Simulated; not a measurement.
# SO2 on Sn (111), part 2 of 4

This session takes Sn and sets out to cut and relax a (111) slab, then adsorb SO2 from several starts and take the binding apart.

DFT PBE+D3(BJ), scalar-relativistic, plane waves, PAW.

## Step 4: SO2, tilted, over a top (Sn) site

The input, input.yaml:

```yaml
crystal:
  lattice:
    - [9.2964173547, 0.0, 0.0]
    - [-4.6482086774, 8.0509335934, 0.0]
    - [0.0, 0.0, 23.9664581156]
  atoms:
    - { symbol: Sn, position: [0.6666666667, 0.3333333333, 0.3337998449] }
    - { symbol: Sn, position: [0.6666666667, 0.8333333333, 0.3337998449] }
    - { symbol: Sn, position: [0.1666666667, 0.3333333333, 0.3337998449] }
    - { symbol: Sn, position: [0.1666666667, 0.8333333333, 0.3337998449] }
    - { symbol: Sn, position: [0.5, 0.5, 0.3733889914] }
    - { symbol: Sn, position: [0.5, 0.0, 0.3733889914] }
    - { symbol: Sn, position: [0.0, 0.5, 0.3733889914] }
    - { symbol: Sn, position: [0.0, 0.0, 0.3733889914] }
    - { symbol: Sn, position: [0.0, 0.5, 0.4964711181] }
    - { symbol: Sn, position: [0.0, 0.0, 0.4964711181] }
    - { symbol: Sn, position: [0.5, 0.5, 0.4964711181] }
    - { symbol: Sn, position: [0.5, 0.0, 0.4964711181] }
    - { symbol: Sn, position: [0.8333333333, 0.6666666667, 0.5356262323] }
    - { symbol: Sn, position: [0.8333333333, 0.1666666667, 0.5356262323] }
    - { symbol: Sn, position: [0.3333333333, 0.6666666667, 0.5356262323] }
    - { symbol: Sn, position: [0.3333333333, 0.1666666667, 0.5356262323] }
    - { symbol: O, position: [0.6009804104, 0.4792617031, 0.6934467989] }
    - { symbol: S, position: [0.6674116497, 0.5799129598, 0.6490639371] }
    - { symbol: O, position: [0.8333333333, 0.6666666667, 0.6424421826] }
basis:
  ecutwfc: 420
kpoints:
  mp_grid: { grid: [3, 3, 1] }
hamiltonian:
  xc: pbe
  dispersion: d3bj
scf:
  occupations: { method: gaussian, width: 0.1 }
output:
  forces: true
  eigenvalues: true
  write_density: true
  write_potential: true
  elf: true
  volumetric_format: npy
relax:
  adjacent_minimum: "off"
  f_tol: 0.04
  max_steps: 100
  constraints: [{ sites: [0, 1, 2, 3, 4, 5, 6, 7] }]
efield:
  axis: 3
  dipole_correction: true
  ramp_width: 0.04
```

The run is started by

```sh
$ dft run input.yaml --threads 4 --pin off --max-ram 10240MiB --backend cpu --events-out ev --progress --plain --runs-dir out
```

The program printed:

```text
Warning: RAYON_NUM_THREADS=4 ignored (pool sized by the plan → 4); use --threads N
Engine: dft, aarch64-unknown-linux-gnu
Pseudopotentials: kind: paw
Pseudopotential: Sn, paw, valence charge 14, recommended cutoff 420 eV (normal), Sn.paw
Pseudopotential: O, paw, valence charge 6, recommended cutoff 420 eV (normal), O.paw
Pseudopotential: S, paw, valence charge 6, recommended cutoff 420 eV (normal), S.paw
Functional definition: PBE
  parameter kappa = 0.804
  parameter beta = 0.06672455060314922
  exchange = pbe_x(kappa = kappa, mu = beta*pi^2/3)
  correlation = pbe_c(beta = beta)
Crystal: 19 atoms, lattice volume = 1793.766 Å³
Basis set: ecut = 420 eV, 35025 PW (Γ), exchange–correlation on 128×128×324 points (8 copies of the dense FFT grid, shifted against one another)
Bands: 146, of which v1, the nominal top of the filled ones, is band 121 counted from 1 (120 counted from 0)
Symmetry: 1 space group operations
Space group: P1 (ITA 1), of the structure as read, at distance tolerance 1.2e-4 Å
k-points: 5 of 9 (time reversal used)
Non-local potential: Sn, projectors of the file, l = 0: 2, l = 1: 2, l = 2: 2, l = 3: 2
Non-local potential: O, projectors of the file, l = 0: 2, l = 1: 2, l = 2: 1
Non-local potential: S, projectors of the file, l = 0: 2, l = 1: 2, l = 2: 2
PAW form: soft (Blöchl's): semilocal exchange-correlation on the pseudo side does not see the compensation charge
PAW one-centre angular grid: Sn, 590 points (default); XC on 64 Gauss nodes
PAW one-centre angular grid: O, 110 points (default); XC on 64 Gauss nodes
PAW one-centre angular grid: S, 110 points (default); XC on 64 Gauss nodes
Initial density: superposition of atomic densities (neutral atoms: chi_scale 0, normalization atom), corrected by the library's trained network
Initial wavefunctions: pseudopotential atomic-orbital guess
Functional: x = pbe(κ = 0.804, μ = 0.2195149727645171), c = pbe(β = 0.06672455060314922)
SCF iter   1: F=—  HF=-98419.691264 eV  |F-HF|=—  |Δ(HF+E_count)|=         —  Δρ=2.79e-3  dr2=8.42e-1  ethr=1.77e-3  p=-0.200 e·Å  D=-2.02e-2 V/Å  ΔV_dip=0.48 eV  dr2_dipole=2.31e-1  V_vac-E_F(+/−)=4.88/4.40 eV  ⟨swp⟩=8.0  Hψ=3603  notcnv=0  defer=6
efield: sawtooth ramp at fractional position 0.9936 (placed from the atoms, in the widest stretch of the axis that holds none; the zero of the levels goes with the place), width 0.0400; the density the first Hamiltonian is built on has a dipole p = -0.200 e·Å; the dipole correction subtracts the counter field D = -2.02e-2 V/Å, which shifts the + side's vacuum level by +0.48 eV against the − side's; the planar-averaged density in the ramp window peaks in size at 3.7e-5 e/Å³
preconditioner: auto → LDOS  [metal: Δε(μ)=0.050 eV  Ē_g=18.328 eV  σ=0.100 eV  W_gap=0.28  n_scr=212 (ndim 8)  ℏωp=13.5 eV  f_vac=0.616  D(μ)=5.33/eV (n_scr^D=4)  β→1.0]
SCF iter   2: F=—  HF=-98419.788729 eV  |F-HF|=—  |Δ(HF+E_count)|=   9.75e-2  Δρ=9.24e-3  dr2=7.56e0  ethr=3.48e-4  p=0.106 e·Å  D=1.07e-2 V/Å  ΔV_dip=-0.26 eV  dr2_dipole=2.57e0  V_vac-E_F(+/−)=4.25/4.51 eV  ⟨swp⟩=3.0  Hψ=1531  notcnv=0  defer=78  recentre
SCF iter   3: F=—  HF=-98419.611938 eV  |F-HF|=—  |Δ(HF+E_count)|=   1.77e-1  Δρ=1.95e-3  dr2=3.77e-1  ethr=3.48e-4  p=-0.159 e·Å  D=-1.60e-2 V/Å  ΔV_dip=0.38 eV  dr2_dipole=1.06e-1  V_vac-E_F(+/−)=4.74/4.36 eV  ⟨swp⟩=3.0  Hψ=1109  notcnv=0  defer=25
SCF iter   4: F=—  HF=-98419.562514 eV  |F-HF|=—  |Δ(HF+E_count)|=   4.94e-2  Δρ=9.06e-4  dr2=6.51e-2  ethr=1.56e-4  p=-0.084 e·Å  D=-8.49e-3 V/Å  ΔV_dip=0.20 eV  dr2_dipole=1.83e-2  V_vac-E_F(+/−)=4.51/4.31 eV  ⟨swp⟩=2.0  Hψ=888  notcnv=0  defer=59
SCF iter   5: F=—  HF=-98419.554553 eV  |F-HF|=—  |Δ(HF+E_count)|=   7.96e-3  Δρ=6.41e-4  dr2=2.17e-2  ethr=2.69e-5  p=-0.055 e·Å  D=-5.52e-3 V/Å  ΔV_dip=0.13 eV  dr2_dipole=5.56e-3  V_vac-E_F(+/−)=4.45/4.31 eV  ⟨swp⟩=2.0  Hψ=977  notcnv=0  defer=59
SCF iter   6: F=—  HF=-98419.551967 eV  |F-HF|=—  |Δ(HF+E_count)|=   2.59e-3  Δρ=2.84e-4  dr2=4.71e-3  ethr=8.96e-6  p=-0.037 e·Å  D=-3.78e-3 V/Å  ΔV_dip=0.09 eV  dr2_dipole=1.33e-3  V_vac-E_F(+/−)=4.41/4.32 eV  ⟨swp⟩=2.0  Hψ=813  notcnv=0  defer=65
SCF iter   7: F=—  HF=-98419.551439 eV  |F-HF|=—  |Δ(HF+E_count)|=   5.28e-4  Δρ=1.27e-4  dr2=1.17e-3  ethr=1.95e-6  p=-0.030 e·Å  D=-3.08e-3 V/Å  ΔV_dip=0.07 eV  dr2_dipole=3.25e-4  V_vac-E_F(+/−)=4.39/4.32 eV  ⟨swp⟩=2.0  Hψ=820  notcnv=0  defer=71
SCF iter   8: F=—  HF=-98419.551292 eV  |F-HF|=—  |Δ(HF+E_count)|=   1.47e-4  Δρ=3.25e-5  dr2=4.13e-5  ethr=4.86e-7  p=-0.025 e·Å  D=-2.55e-3 V/Å  ΔV_dip=0.06 eV  dr2_dipole=1.17e-5  V_vac-E_F(+/−)=4.38/4.32 eV  ⟨swp⟩=2.0  Hψ=911  notcnv=0  defer=73
SCF iter   9: F=-98419.551291 eV  HF=-98419.551291 eV  |F-HF|=3.13e-7  |Δ(HF+E_count)|=   5.46e-7  Δρ=6.06e-6  dr2=9.30e-7  ethr=1.65e-8  p=-0.025 e·Å  D=-2.49e-3 V/Å  ΔV_dip=0.06 eV  dr2_dipole=8.02e-8  V_vac-E_F(+/−)=4.38/4.32 eV  ⟨swp⟩=27.2  Hψ=8159  notcnv=0
SCF 1 converged in 9 iterations: F = -98419.551291 eV  dr2 = 9.30e-7
relax step   1: F+E_penalty+E_count = -98419.55129134 eV  Δ(F+E_penalty+E_count) = +0.000e0 eV  max|allowed force component| = 8.832e0 eV/Å  Δτ_max = 0.0000 Å  (9 SCF iters, dr2 threshold 4.00e-5 eV, accepted)
[... from here on, the SCF cycles and remarks between the steps are left out, and one step in 5 is shown ...]
relax step   2: F+E_penalty+E_count = -98420.57342843 eV  Δ(F+E_penalty+E_count) = -1.022e0 eV  max|allowed force component| = 3.896e0 eV/Å  Δτ_max = 0.1949 Å  (6 SCF iters, dr2 threshold 1.00e-4 eV, accepted)
relax step   5: F+E_penalty+E_count = -98420.97259383 eV  Δ(F+E_penalty+E_count) = -4.365e-2 eV  max|allowed force component| = 6.008e-1 eV/Å  Δτ_max = 0.1924 Å  (7 SCF iters, dr2 threshold 2.05e-5 eV, accepted)
relax step  10: F+E_penalty+E_count = -98421.30690811 eV  Δ(F+E_penalty+E_count) = -7.949e-2 eV  max|allowed force component| = 3.824e-1 eV/Å  Δτ_max = 0.1951 Å  (7 SCF iters, dr2 threshold 9.39e-5 eV, accepted)
relax step  15: F+E_penalty+E_count = -98421.44940283 eV  Δ(F+E_penalty+E_count) = -9.908e-3 eV  max|allowed force component| = 1.219e-1 eV/Å  Δτ_max = 0.1693 Å  (9 SCF iters, accepted)
relax step  20: F+E_penalty+E_count = -98421.61452227 eV  Δ(F+E_penalty+E_count) = -6.339e-2 eV  max|allowed force component| = 1.258e-1 eV/Å  Δτ_max = 0.1933 Å  (7 SCF iters, dr2 threshold 1.04e-5 eV, accepted)
relax step  25: F+E_penalty+E_count = -98422.14582916 eV  Δ(F+E_penalty+E_count) = -8.683e-2 eV  max|allowed force component| = 1.369e-1 eV/Å  Δτ_max = 0.1974 Å  (7 SCF iters, dr2 threshold 6.39e-6 eV, accepted)
relax step  30: F+E_penalty+E_count = -98422.32283962 eV  Δ(F+E_penalty+E_count) = -5.124e-2 eV  max|allowed force component| = 5.423e-1 eV/Å  Δτ_max = 0.1483 Å  (5 SCF iters, dr2 threshold 1.00e-4 eV, accepted)
relax step  35: F+E_penalty+E_count = -98422.43325880 eV  Δ(F+E_penalty+E_count) = -1.344e-2 eV  max|allowed force component| = 1.648e-1 eV/Å  Δτ_max = 0.0901 Å  (5 SCF iters, dr2 threshold 2.36e-5 eV, accepted)
relax step  40: F+E_penalty+E_count = -98422.44775497 eV  Δ(F+E_penalty+E_count) = -4.694e-3 eV  max|allowed force component| = 2.735e-1 eV/Å  Δτ_max = 0.1274 Å  (7 SCF iters, accepted)
relax step  45: F+E_penalty+E_count = -98422.50439744 eV  Δ(F+E_penalty+E_count) = -1.496e-2 eV  max|allowed force component| = 2.513e-1 eV/Å  Δτ_max = 0.0972 Å  (5 SCF iters, dr2 threshold 2.91e-5 eV, accepted)
relax step  50: F+E_penalty+E_count = -98422.52541866 eV  Δ(F+E_penalty+E_count) = -1.088e-3 eV  max|allowed force component| = 6.437e-2 eV/Å  Δτ_max = 0.0444 Å  (6 SCF iters, accepted)
relax step  54: F+E_penalty+E_count = -98422.52692213 eV  Δ(F+E_penalty+E_count) = -2.197e-6 eV  max|allowed force component| = 3.122e-2 eV/Å  Δτ_max = 0.0000 Å  (4 SCF iters, accepted)
WARN: The output density's exchange-correlation potential varies sharply where the density is thin. Do not read a vacuum level from v_tot or v_xc, or from such a field of the output density. On a cell that repeats whose density bears no net charge and no dipole along the vacuum's axis use v_es (v_loc + v_h of the components); under efield.dipole_correction with no amplitude use v_es + v_field, which holds any external_charges[].barrier, or the levels of the report's work_function block, which leave it out; under a non-zero efield.amplitude the vacuum is tilted and has no level; on a cell that repeats and bears such a dipole with no correction it is tilted too, and efield.dipole_correction with no amplitude gives each side of its ramp a level where efield: is served; in a cell that repeats whose density bears a net charge (total_charge, or a fill off its count) it is curved and has none; of a slab under crystal.periodic whose density bears no net charge use v_es, which has a level on each side, short of where the two are joined; of another it falls or rises all the way out and has none; of a slab beside external_charges read slab_vacuum_level instead, which it has where they leave it neutral. The grid or the basis barely resolves most such structure, and the values can differ between equally converged runs; as a rule a tighter scf.convergence.dr2_threshold does not remove it. Where the density itself ripples (under the LDA too) a higher basis.ecutwfc lessens it. The files hold the spikes' plane waves up to the density's cutoff. Files: v_tot_of_output_density and the like, and their columns of v_z.tsv (output.write_potential); v_xc_of_output_density and the like, and their columns of v_comp_z.tsv (output.write_potential_components). Measured: with its Gaussian average of σ = 0.25 Å subtracted twice, the exchange-correlation potential is over 0.1 eV at 262 of the grid points where the equally averaged density (valence and model cores) is under 1e-3 e/Å³, and 0.430 eV at the most among them, at an averaged density of 9.7e-4 e/Å³. The input density's (outcome.potential() and, of a run that writes arrays, v_tot and v_xc) is over 0.1 eV, so measured, at 261 points of its own thin density, 0.431 eV at the most. See output.write_potential in the manual, Limitations
SCF converged after 4 iterations
Free energy (F): -98422.526922 eV
Harris-Foulkes:  -98422.526922 eV  (|F-HF|=6.80e-9)
Internal energy: -98422.516489 eV  (E = F + TS)
E sigma→0 (E₀):  -98422.521705 eV
Entropy (-TS):   -0.010434 eV (-0.549 meV/atom)
Fermi energy:    -0.553345 eV
Dipole field:    D = -0.022065 V/Å  (p = -0.218731 e·Å, saw-weighted, corrected)
Work function:   Φ+ = 4.6905 eV   Φ− = 4.1616 eV
Levels:          The Fermi level and band energies are counted from a zero that moves with the ramp; work functions are not
--- Per-component energies (eV) ---
  E_band       = -3991.622014
  E_kinetic    = 3439.213360
  E_local      = -162204.658376  (includes V_loc(G=0)·N_el)
  E_nonlocal   = -393.507572
  E_hartree    = 81366.798151
  E_xc         = -6358.824842
  E_vxc        = -1802.112483  (∫ρ·V_xc dr)
  E_paw        = -67092.692382  (= ΣΔE_a)
  E_vpaw       = -5753.861348  (= ΣTr[D̂ρ^β])
  E_aug_tail   = 0.004772  (compensation charges beyond the density's cutoff)
  E_efield     = 0.002413  (sawtooth field / dipole correction)
  E_vefield    = -10.302094  (∫n·V_field dr)
  E_ewald      = 52825.177480
  E_disp       = -4.029492  (pairwise vdW)
  E_smearing   = -0.010434  (= −TS)
  E_closure    = -0.000000  (closes the sum)
  Σ components = -98422.526922   (vs F -98422.526922, Δ=0.00e0)
--- Forces (eV/Å), atoms counted from 1 ---
  atom   1  Sn     0.05644486     0.08570540    -0.57240238
  atom   2  Sn     0.09338913     0.03707146    -0.61790076
  atom   3  Sn     0.11448978     0.03172395    -0.74205106
  atom   4  Sn     0.10072968     0.07087597    -0.68595954
  atom   5  Sn    -0.06947442    -0.00716497     0.43202968
  atom   6  Sn    -0.07968197    -0.10227868     0.71443123
  atom   7  Sn    -0.05770565    -0.08817178     0.72623127
  atom   8  Sn    -0.14722442    -0.01706589     0.73826090
  atom   9  Sn    -0.00356777    -0.00126254     0.00342957
  atom  10  Sn     0.00172027    -0.00308987    -0.00087329
  atom  11  Sn    -0.00393648    -0.00059219    -0.00089437
  atom  12  Sn    -0.00299040     0.00274030    -0.00193042
  atom  13  Sn    -0.00329226    -0.00019244    -0.00248558
  atom  14  Sn    -0.00096779    -0.00647666     0.00606459
  atom  15  Sn     0.00467890     0.00216685    -0.00500588
  atom  16  Sn     0.00087239    -0.00007940     0.00271334
  atom  17  O     -0.01717507     0.01955816    -0.00320304
  atom  18  S      0.00930568    -0.03121639     0.01418507
  atom  19  O      0.00438897     0.00776462    -0.00461906
  max |Σ_I F_I| component: 2.02e-5 eV/Å
--- Band table (eV; the first three rows and the last of 5) ---
[... 4 lines left out ...]
--- Relaxed structure (54 steps of the walk, 50 accepted, 0 SCFs on fresh bases) ---
  F+E_penalty+E_count = -98422.52692213 eV   max|allowed force component| = 3.122e-2 eV/Å
  atoms:
    - { symbol: Sn, position: [0.6666666667, 0.3333333333, 0.3337998448999999] }
    - { symbol: Sn, position: [0.6666666666999999, 0.8333333333, 0.3337998448999999] }
    - { symbol: Sn, position: [0.16666666669999997, 0.3333333333, 0.3337998448999999] }
    - { symbol: Sn, position: [0.16666666669999994, 0.8333333333, 0.3337998448999999] }
    - { symbol: Sn, position: [0.5, 0.5, 0.3733889914] }
    - { symbol: Sn, position: [0.5, 0.0, 0.3733889914] }
    - { symbol: Sn, position: [-5.551115123125783e-17, 0.5, 0.3733889914] }
    - { symbol: Sn, position: [0.0, 0.0, 0.3733889914] }
    - { symbol: Sn, position: [0.04059740224067769, 0.2731341295736767, 0.4614360427028839] }
    - { symbol: Sn, position: [0.08079398246233258, -0.20887694614502683, 0.4607468273303278] }
    - { symbol: Sn, position: [0.580663121922087, 0.287270559477969, 0.4604258629479911] }
    - { symbol: Sn, position: [0.5754036317301567, -0.20783545993043398, 0.4618760565790071] }
    - { symbol: Sn, position: [0.8991663928319309, 0.4679581833458736, 0.5199904096928325] }
    - { symbol: Sn, position: [0.9020875123672075, -0.05881493423005477, 0.5160781191749267] }
    - { symbol: Sn, position: [0.3847227171095894, 0.4422614575011036, 0.498317698475685] }
    - { symbol: Sn, position: [0.4076576997320787, -0.04155148802188829, 0.5152870509303084] }
    - { symbol: O, position: [0.5467747993184573, 0.3077137822205694, 0.6039951133377294] }
    - { symbol: S, position: [0.5684858466586513, 0.47694121060392636, 0.5987937038920501] }
    - { symbol: O, position: [0.7396865351624815, 0.6035648832595903, 0.5781677502401324] }
```

It took 49 min on 4 threads of Arm Neoverse V2, shared host; peak memory 4.9 GiB.

Step by step:

```
step  energy from step 1 (eV/cell)  largest force component (eV/Å)
   1                        0.0000                          8.8321
   2                       -1.0221                          3.8960
   3                       -1.3312                          1.0630
   4                       -1.3777                          0.5245
   5                       -1.4213                          0.6008
   6                       -1.4769                          1.0479
   7                       -1.5335                          0.6395
   8                       -1.6052                          0.4002
   9                       -1.6761                          0.4897
  10                       -1.7556                          0.3824
  11                       -1.8235                          0.3932
  12                       -1.8559                          0.3690
  13                       -1.8590                          0.5230
  14                       -1.8882                          0.1118
  15                       -1.8981                          0.1219
  16                       -1.9055                          0.0392
  17                       -1.9235                          0.1084
  18                       -1.9544                          0.1032
  19                       -1.9998                          0.1072
  20                       -2.0632                          0.1258
  21                       -2.1469                          0.1426
  22                       -2.2568                          0.1373
  23                       -2.3892                          0.1295
  24                       -2.5077                          0.1017
  25                       -2.5945                          0.1369
  26                       -2.6495                          0.3962
  27                       -2.6487                          0.9012
  28                       -2.6879                          0.3664
  29                       -2.7203                          0.4528
  30                       -2.7715                          0.5423
  31                       -2.8289                          0.7033
  32                       -2.8389                          1.0742
  33                       -2.8620                          0.5418
  34                       -2.8685                          0.3047
  35                       -2.8820                          0.1648
  36                       -2.8784                          0.3627
  37                       -2.8860                          0.1617
  38                       -2.8893                          0.0535
  39                       -2.8918                          0.0679
  40                       -2.8965                          0.2735
  41                       -2.9068                          0.4121
  42                       -2.9154                          0.4619
  43                       -2.9114                          0.3309
  44                       -2.9381                          0.2806
  45                       -2.9531                          0.2513
  46                       -2.9424                          0.3030
  47                       -2.9672                          0.0972
  48                       -2.9714                          0.0304
  49                       -2.9730                          0.0376
  50                       -2.9741                          0.0644
  51                       -2.9748                          0.0599
  52                       -2.9752                          0.0577
  53                       -2.9756                          0.0312
  54                       -2.9756                          0.0312
```

Step 1 is the start. Steps 27, 36, 43, 46 were tried and not accepted.

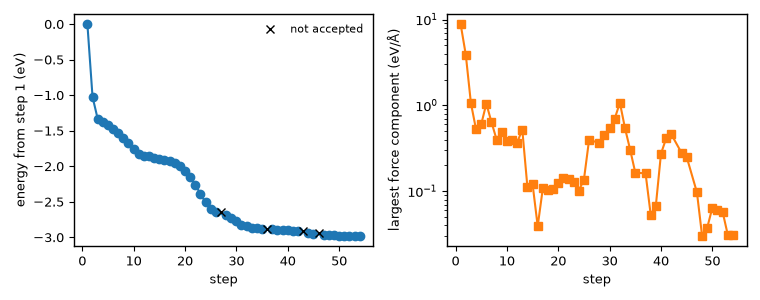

Energy and largest force along the relaxation.

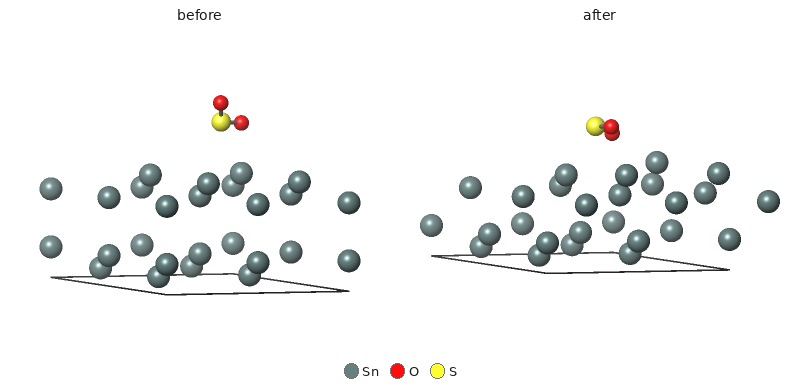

The structure before (left) and after (right) the relaxation, drawn at the same scale.

Read from this run: work function 4.69 eV (top face), 4.16 eV (bottom face); gap on the mesh 0.20 eV, too small against the smearing to count; dipole along +c -0.219 e·Å per cell.

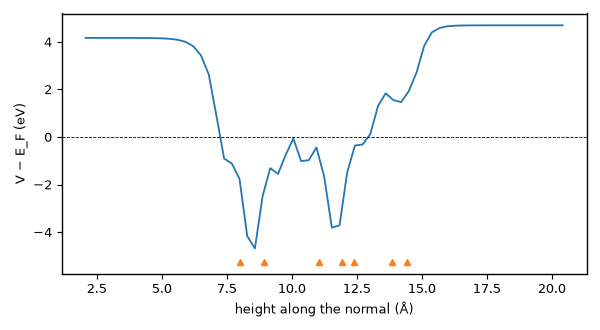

Plane-averaged electrostatic potential energy of an electron across the slab, counted from the Fermi level; triangles mark the atomic planes. The flat parts are the vacuum levels.

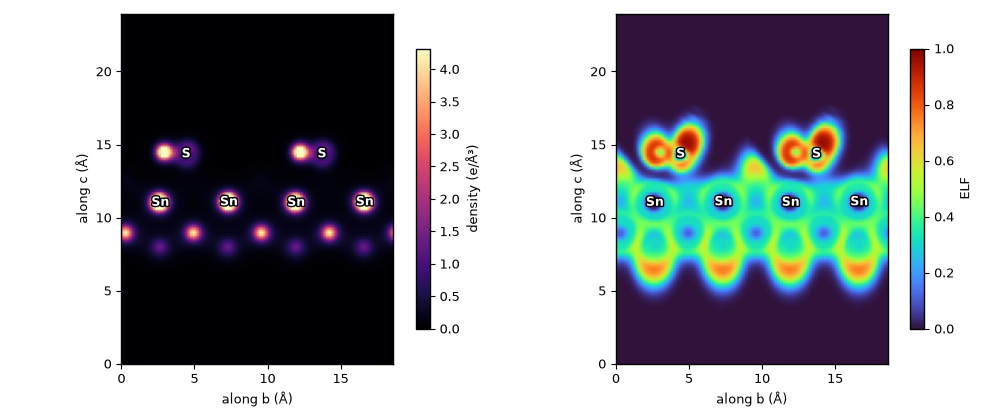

Density (left) and ELF (right) in a lattice plane of the grid's cell (edges 9.30 and 23.97 Å, at 0.568 of the third edge), which holds Sn and S. Only atoms in the plane are labelled; the density scale stops at 4.32 e/Å³. Both are smooth fields of the valence electrons: close to the nuclei they are not physical.

Maxima of ELF outside the ion cores: 0.98 beside S, off the lines to its neighbours, 0.8 Å from S; 0.88 beside O, off the lines to its neighbours, 0.6 Å from O; 0.81 on the O–S line, 0.7 Å from O.

(Part 2 of 4 ends here.)
